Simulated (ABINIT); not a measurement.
Two runs on CsPbCl3 (Pm-3m).

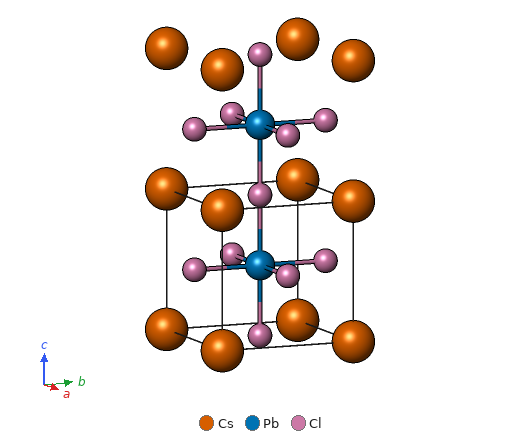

The structure (caesium orange, lead blue, chlorine pink). 1×1×2 cells are drawn. Some periodic images of atoms are drawn too.

```xyz
5
Lattice="5.6050 0.0000 0.0000 0.0000 5.6050 0.0000 0.0000 0.0000 5.6050" Properties=species:S:1:pos:R:3 pbc="T T T"
Cs    0.0000    0.0000    0.0000
Pb    2.8025    2.8025    2.8025
Cl    2.8025    2.8025    0.0000
Cl    0.0000    2.8025    2.8025
Cl    2.8025    0.0000    2.8025
```

The cell and positions come from the Crystallography Open Database and are kept as given unless a step says otherwise. Spin-orbit coupling is left out unless a run names it.

The first (ABINIT, G0W0 on PBE, norm-conserving files, 2×2×2 mesh, 158 bands, screening to 108.8 eV, Godby-Needs plasmon pole) moved the gap on the mesh from 1.93 eV to 3.17 eV.

Q: What gap does the second give (ABINIT, self-consistent COHSEX on PBE, norm-conserving files, 2×2×2 mesh, 158 bands, screening to 108.8 eV, static, carried to self-consistency)?

4.52 eV, that is +1.35 eV from the first. The static self-energy lacks the factor Z, and iterating it weakens the screening, so it overshoots.

The 2×2×2 mesh is coarse for this cell, which bears on the long-range parts of exchange and screening.

Where an edge is built on 6p states of lead, bismuth or thallium, scalar-relativistic gaps usually stand too wide, by a few tenths to over one eV.

Measured cost of this study's runs, whether or not they are used above (ABINIT, PBE, CsPbCl3, 5 atoms, cutoff 32 Ha), all on 4 MPI ranks of Arm Neoverse V1, shared host:

| run | k-mesh | bands | screening cutoff | frequencies | runs | wall time |
| --- | --- | --- | --- | --- | --- | --- |
| SCF | 4×4×4 | – | – | – | 1 | 54 s |
| states at fixed density | 2×2×2 | 172 | – | – | 1 | 94 s |
| screening | 2×2×2 | 158 | 4 Ha | plasmon pole | 1 | 60 s |
| G0W0 self-energy | 2×2×2 | 158 | 4 Ha | plasmon pole | 1 | 27 s |
| self-consistent COHSEX self-energy, one cycle | 2×2×2 | 158 | 4 Ha | – | 8 | 85 to 87 s each |
| screening, one cycle | 2×2×2 | 158 | 4 Ha | – | 12 | 19 to 43 s each |

Each time is that of one step. Some steps read the files of earlier runs, which need not all be listed here.

[Paths, hosts, dates, memory and timing lines, banners, echoed tables and standing remarks are left out of the program output.]

[Logs are printed without paths, hosts, clocks, repeated set-up lines and the standing remarks that a program may print on its own settings, such as how far it seeks lower states.]

[Runs of the session that timed out or met a known fault of the program may be left out.]

[Hosts, paths, dates, database ids (printed as entryN), source tags and the programs' standing remarks are cut or masked in the printed files.]

[G0W0 gaps are taken among the corrected bands and points alone; a level outside them can change the order at an edge.]

[Where the unnamed code stands beside ABINIT at settings called matched, ABINIT's density can come from a denser mesh and the files from another edition; pairs whose starting gaps differed by over 0.03 eV were left out, so agreement reads better than it is.]
